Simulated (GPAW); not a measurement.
## How SrO absorbs and reflects light

Wanted: where SrO starts to absorb, how strongly, and its refractive index. The cell comes from an older database entry, whose edges can differ from later determinations, mostly by under a per cent.

Program: GPAW 26.7.0. Level of theory: DFT, PBE, plane-wave PAW (GPAW data sets), scalar-relativistic, RPA, optical limit. Results are calculated unless marked as measured.

The database entry behind the starting cell differs from later determinations by our own check (about 0.5 % short), so it need not match the best structure at ambient conditions.

## Step 1: Set-up

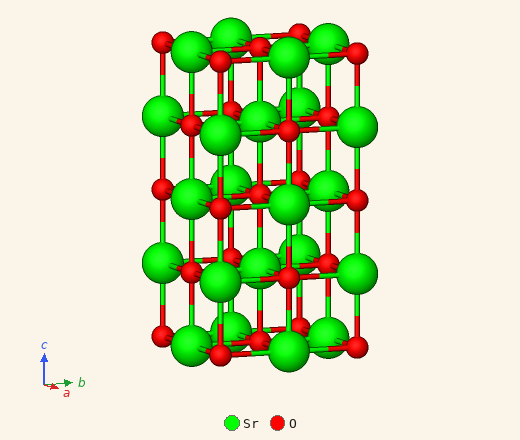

The starting structure, seen slightly off an axis (strontium green, oxygen red). 1×1×2 cells are drawn. This picture shows the conventional cell, with its axes. Some periodic images of atoms are drawn too.

Structure file:

```
Sr O
1.0
     0.00000    2.56630    2.56630
     2.56630    0.00000    2.56630
     2.56630    2.56630    0.00000
Sr O
1 1
Direct
  0.50000 0.50000 0.50000
  0.00000 0.00000 0.00000
```

## Step 2: Dielectric function, RPA

Local fields let the induced charge screen the field inside the cell, which as a rule lowers ε, most along directions where the density is uneven.

df.py reads:

```python
from gpaw.response.df import DielectricFunction

df = DielectricFunction('full.gpw', frequencies={'type': 'nonlinear', 'domega0': 0.03, 'omega2': 8},
                        ecut=50,
                        eta=0.15,
                        nbands=26,
                        txt='df.txt')
for direction in ['x', 'z']:
    df.get_dielectric_function(xc='RPA', direction=direction, filename=f'df_{direction}.csv')
```

Launch:

```
OMP_NUM_THREADS=1 python df.py
```

Numbers of over 12 decimals in the logs are rounded to 6 here.

The log of the run:

```text
Using integrator: PointIntegrator
NonLinearFrequencyDescriptor(from 0.000 to 67.159 eV, 501 points)
Nonperiodic BCs:  [False False False]
Using integrator: PointIntegrator
NonLinearFrequencyDescriptor(from 0.000 to 67.159 eV, 501 points)
Nonperiodic BCs:  [False False False]

Calculating chi0 body with:
    Ground state adapter containing:
    Number of spins: 1
    Number of kpoints: 1728
    Number of irreducible kpoints: 72
    Number of completely occupied states: 8
    Number of partially occupied states: 8

    Linear response parametrization:
    q_c: [0.0, 0.0, 0.0]
    Number of frequency points: 501
    Planewave cutoff: 50.0
    Number of bands: 26
    Number of planewaves: 27
    Broadening (eta): 0.15

Integrating chi0 body.

Symmetries of q_c:
    Direct symmetries (Uq -> q): 48
    Indirect symmetries (TUq -> q): 0
In total 48 allowed symmetries.

72 groups of equivalent kpoints. 95.833333% reduction.

Integral kind: spectral function

Calculating chi0 optical extensions with:
    Ground state adapter containing:
    Number of spins: 1
    Number of kpoints: 1728
    Number of irreducible kpoints: 72
    Number of completely occupied states: 8
    Number of partially occupied states: 8

    Linear response parametrization:
    Number of frequency points: 501
    Planewave cutoff: 50.0
    Number of bands: 26
    Number of planewaves: 27
    Broadening (eta): 0.15
Integrating chi0 head and wings.

Symmetries of q_c:
    Direct symmetries (Uq -> q): 48
    Indirect symmetries (TUq -> q): 0
In total 48 allowed symmetries.

72 groups of equivalent kpoints. 95.833333% reduction.

Integral kind: spectral function wings
```

The job ended after 5.1 s (1 thread of Arm Neoverse V2, shared host; peak memory 0.21 GiB).

Read-outs, printed or worked out from the files:

| Property | Result |
| --- | --- |
| electronic dielectric constant ε∞, mean over x, y and z (by symmetry where fewer were run) | 3.575 |
| main peak of Im epsilon, first axis | 9.379 eV |

Some rows of df_x.csv (energy; Re and Im without local fields; Re and Im with them):

```text
0.000000, 3.854605, -0.000000, 3.575518, -0.000000
0.429336, 3.864060, 0.006668, 3.584103, 0.006054
0.878195, 3.894965, 0.014206, 3.612153, 0.012888
1.347938, 3.953326, 0.023551, 3.665072, 0.021340
1.840057, 4.050244, 0.036590, 3.752800, 0.033078
2.356191, 4.208645, 0.058230, 3.895723, 0.052414
2.898142, 4.489164, 0.108763, 4.147247, 0.097007
3.467895, 5.044838, 0.457797, 4.640669, 0.399128
4.067647, 4.914008, 1.335148, 4.572394, 1.175212
4.699832, 4.517894, 1.686964, 4.219230, 1.515800
5.367152, 4.314084, 2.124174, 4.023357, 1.935646
6.072622, 3.975917, 2.749779, 3.772335, 2.557049
6.819608, 3.891413, 3.018546, 3.695932, 2.822967
7.611886, 3.064106, 3.774089, 2.936950, 3.635005
8.453705, 2.287606, 3.032694, 2.031472, 2.957977
9.349861, 2.139790, 5.150767, 2.041058, 4.882766
10.305790, 0.330471, 3.314101, 0.204614, 3.102002
11.327680, -0.114556, 2.114675, -0.166113, 2.017637
12.422601, 0.483161, 0.884913, 0.298194, 0.856357
13.598673, 0.996777, 1.546884, 0.831130, 1.545654
```

Values under the direct gap are tails of Lorentzian lines. Im ε, E ∥ x or z against photon energy; read off at these points:

```csv
photon energy (eV),"Im ε, E ∥ x or z"
0.00,0
0.50,0.00708
1.00,0.0149
1.50,0.0246
2.00,0.0380
2.50,0.0604
3.00,0.114
3.50,0.438
4.00,1.14
4.50,1.86
5.00,1.80
5.50,1.94
6.00,2.59
6.50,2.66
7.00,2.94
7.50,3.51
7.61,3.63
8.00,3.55
8.50,2.87
9.00,3.36
9.35,4.88
9.50,4.66
10.00,3.52
10.50,2.97
11.00,2.29
11.50,1.71
12.00,1.23
12.50,0.820
13.00,0.753
13.43,1.61
13.50,1.59
```

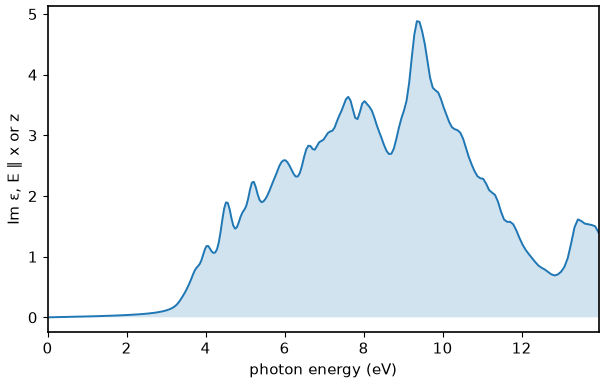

Im ε, E ∥ x or z against photon energy.

Table of Re ε, E ∥ x or z by photon energy:

```csv
photon energy (eV),"Re ε, E ∥ x or z"
0,3.58
1,3.62
2,3.79
3,4.22
4,4.69
5,4.52
6,3.90
7,3.60
8,2.59
9,2.82
10,0.294
11,-0.0649
12,-0.0659
13,1.04
```

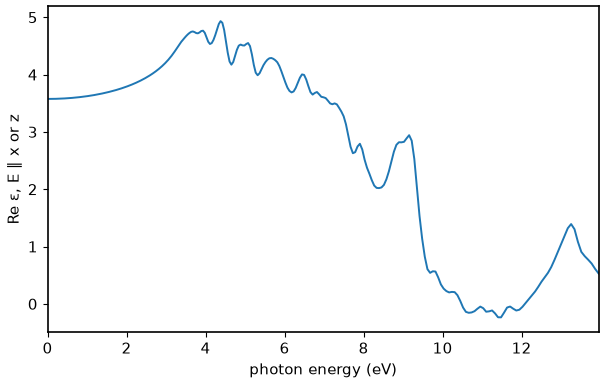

Re ε, E ∥ x or z, plotted against photon energy.

Refractive index n and extinction k against photon energy:

```csv
photon energy (eV),n,k
0,1.89,0
1,1.90,0.00392
2,1.95,0.00976
3,2.05,0.0277
4,2.18,0.262
5,2.17,0.415
6,2.07,0.625
7,2.03,0.725
8,1.87,0.949
9,1.90,0.886
10,1.38,1.27
11,1.05,1.08
12,0.765,0.806
13,1.08,0.349
```

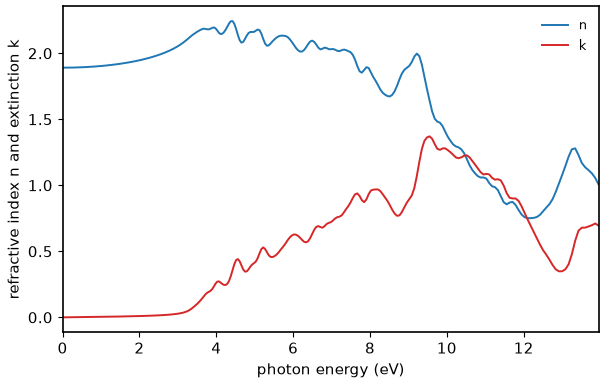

Refractive index n and extinction k against photon energy.

The Im ε, E ∥ x or z has structure finer than the step of the table below, so its rows give means over 1 eV, whole bins alone (the curve runs from 0 to 14.0 eV). Peaks (eV: height): without local fields 7.6: 3.77, 9.3: 5.15, 13.4: 1.65; with local fields 7.6: 3.63, 9.3: 4.88, 13.4: 1.61.

Values under the direct gap are tails of Lorentzian lines. The Im ε, E ∥ x or z by photon energy; means over each step:

```csv
photon energy (eV),without local fields,with local fields
1,0.0168,0.0152
2,0.0437,0.0394
3,0.175,0.155
4,1.17,1.02
5,2.04,1.84
6,2.59,2.37
7,3.18,3.00
8,3.49,3.38
9,3.81,3.59
10,3.75,3.57
11,2.43,2.30
12,1.28,1.25
13,1.03,0.975
```

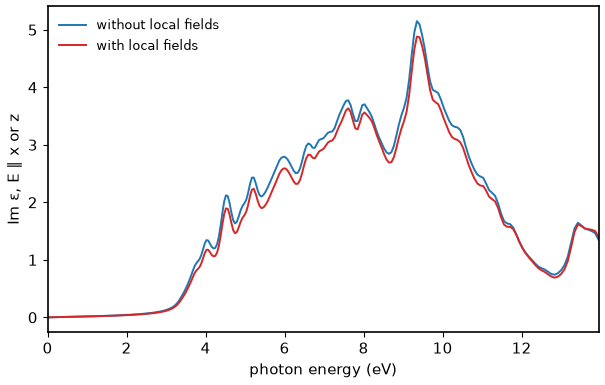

Im ε, E ∥ x or z against photon energy.

The loss function −Im 1/ε at q → 0, E ∥ x or z has structure finer than the step of the table below, so its rows give means over 1 eV, whole bins alone (the curve runs from 0 to 14.0 eV). Peaks (eV: height): 12.4: 1.04.

Values under the direct gap are tails of Lorentzian lines. Loss function −Im 1/ε at q → 0, E ∥ x or z against energy loss; means over each step:

```csv
energy loss (eV),"loss function −Im 1/ε at q → 0, E ∥ x or z"
1,0.00115
2,0.00271
3,0.00808
4,0.0433
5,0.0836
6,0.110
7,0.136
8,0.193
9,0.185
10,0.282
11,0.442
12,0.816
13,0.574
```

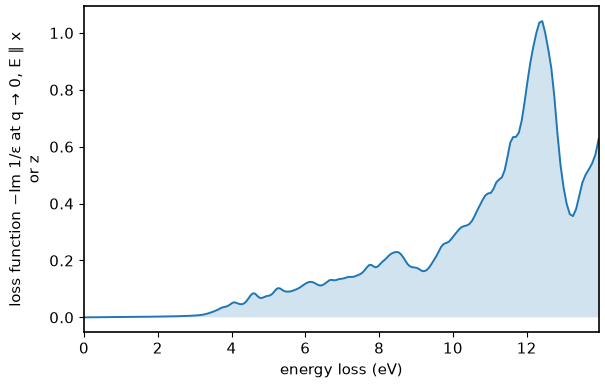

Loss function −Im 1/ε at q → 0, E ∥ x or z against energy loss.

At chosen wavelengths:

```csv
wavelength (nm),n,k,R (%),1/α
1550,1.90,0.003,9.6,40 µm
633,1.94,0.009,10.3,5.3 µm
532,1.97,0.013,10.7,3.3 µm
450,2.02,0.020,11.4,1.8 µm
365,2.14,0.075,13.3,386 nm
308,2.17,0.270,14.3,91 nm
248,2.17,0.415,15.0,48 nm
```

Below the direct gap, k and the depth come from the tails of the Lorentzian lines, not from transitions.

Rows near the edge hang on the gap, which this functional as a rule makes too small, and phonon-assisted absorption is left out.

## Step 3: What came out

```yaml
electronic_dielectric_constant_eps_infinity_mean_over_x_y_and_z_by_symmetry_where_fewer_were_run_rpa: 3.58
main_peak_of_im_epsilon_first_axis: 9.38 eV
```

What this shows: At this level (PBE, RPA) SrO has ε∞ = 3.58 and n = 1.90 at 1550 nm, and Im ε peaks at 9.4 eV. Local fields change the static value along x from 3.85 to 3.58 (-7 %). Distinct maxima of Im ε, read by a parabola through the highest points, lie at 6.00 eV (2.6), 7.61 eV (3.6), 8.02 eV (3.6) and 9.38 eV (4.9). Excitons and phonon-assisted transitions are missing; PBE gaps are as a rule too small, which pulls the onset down and ε∞ up. The sum runs over mesh points, so small or evenly spaced maxima can still be ripples of the mesh. In this version of GPAW the matrix elements of the optical limit are incomplete, which can lower ε − 1 by up to a tenth where first-row anions or d states rule, and shift it by more in d metals.

[Machine, clock and banner lines and Python warnings are left out of the logs.]

[Logs are printed without paths, hosts, clocks, repeated set-up lines and the standing remarks that a program may print on its own settings, such as how far it seeks lower states.]

[Hosts, paths, dates, database ids (printed as entryN), source tags and the programs' standing remarks are cut or masked in the printed files.]
